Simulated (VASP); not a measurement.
```yaml
crystal:
  lattice:
    - [0.00000, 0.00000, 5.02495]
    - [9.07622, 0.00000, 0.00000]
    - [2.26905, 10.05956, -2.51248]
  atoms:
    - { symbol: Sn, position: [0.36719, 0.32062, 0.72985] }
    - { symbol: Sn, position: [0.62525, 0.19103, 0.26180] }
    - { symbol: Sn, position: [0.37380, 0.80328, 0.74177] }
    - { symbol: Sn, position: [0.63071, 0.68368, 0.27272] }
    - { symbol: Al, position: [0.43443, 0.03139, 0.86904] }
    - { symbol: Al, position: [0.48229, 0.50846, 0.95898] }
    - { symbol: Al, position: [0.55922, 0.97051, 0.12250] }
    - { symbol: Sr, position: [0.99685, 0.23957, 0.99497] }
    - { symbol: Sr, position: [0.16802, 0.41775, 0.34310] }
    - { symbol: Sr, position: [0.81636, 0.08930, 0.63216] }
    - { symbol: Sr, position: [0.00087, 0.75991, 0.00145] }
    - { symbol: Sr, position: [0.17881, 0.90981, 0.36441] }
    - { symbol: Sr, position: [0.83048, 0.58307, 0.65860] }
```

Not relaxed (largest force 0.4 eV/Å).

Method: VASP Kohn-Sham DFT of a periodic cell, PBE, VASP PAW PBE potentials, recommended (VASP 6.6.1).

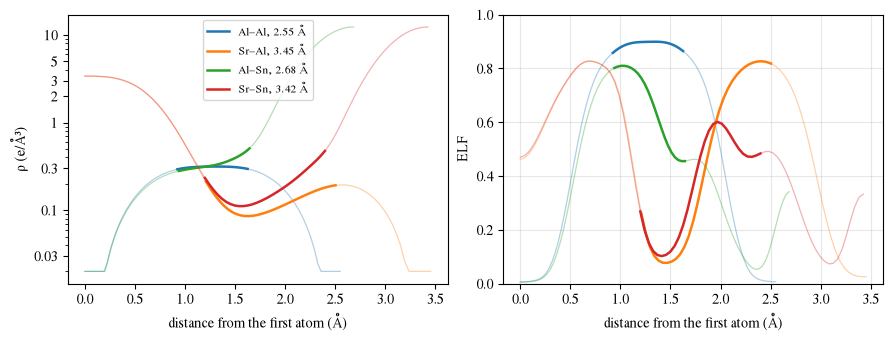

Sr₆Al₃Sn₄ (cell with a defect). Valence charge density (pseudo) and electron localisation function along straight lines between neighbouring atoms. Thin, pale parts lie inside the atomic spheres.

The density is the valence pseudo-density of a PAW calculation; it isn't the true density close to the nuclei.

What can be read from the curves?

Al–Al (2.55 Å): ρ at the midpoint is about 0.31 e/Å³; the ELF peaks at about 0.90 between the atoms.
Sr–Al (3.45 Å): ρ at the midpoint is about 0.09 e/Å³; the ELF peaks at about 0.85 in the valence shell of Al, 1.0 Å from its nucleus, and drops to about 0.10 between the two atoms.
Al–Sn (2.68 Å): ρ is about 0.34 e/Å³ halfway; the ELF peaks at about 0.80 between the atoms.
Sr–Sn (3.42 Å): ρ at the midpoint is about 0.12 e/Å³; the ELF peaks at about 0.60 in the valence shell of Sn, 1.5 Å from its nucleus, and drops to about 0.10 between the two atoms.

Timing: the PBE single point behind this (13 atoms in its input) took 4.4 min of wall time on one MPI rank of Intel Xeon Platinum 8488C (Sapphire Rapids). Command: `mpirun -np 1 vasp_std > vasp.out`. The host was shared with other jobs, which can slow a run.
